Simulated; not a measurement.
# TiCrCuS₄: which moments are parallel?

TiCrCuS₄, monoclinic, space group Cm (No. 8). Collinear spins, PBEsol+U. Arrows show the moments; their direction in space is only a way to draw them. Other atoms are drawn small. Thin lines mark a cell that repeats in the calculation.

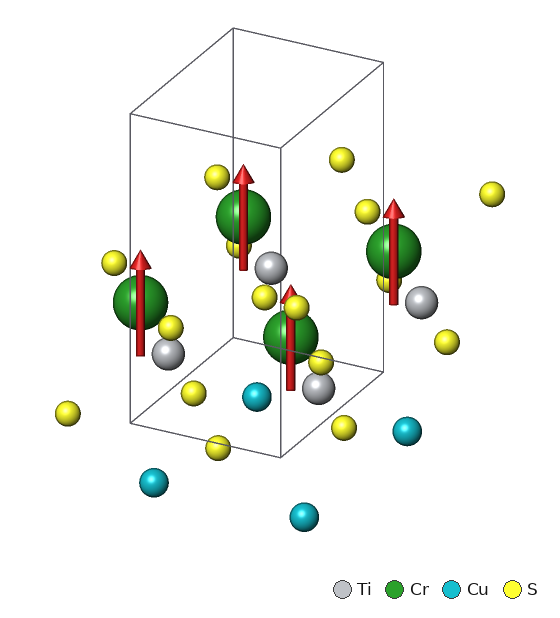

The Cr atoms carry 2.89 μB each, as the program attributes them to the atoms. The cell that ran holds one such atom, so the moments of all Cr atoms are parallel by construction. One run doesn't tell whether another order has a lower energy.

Run time: 59 s on 4 threads of Arm Neoverse V1, shared host (SCF, PBEsol+U, spin-polarised, TiCrCuS4, 7 atoms, k-mesh 8×8×6, cutoff 420 eV).
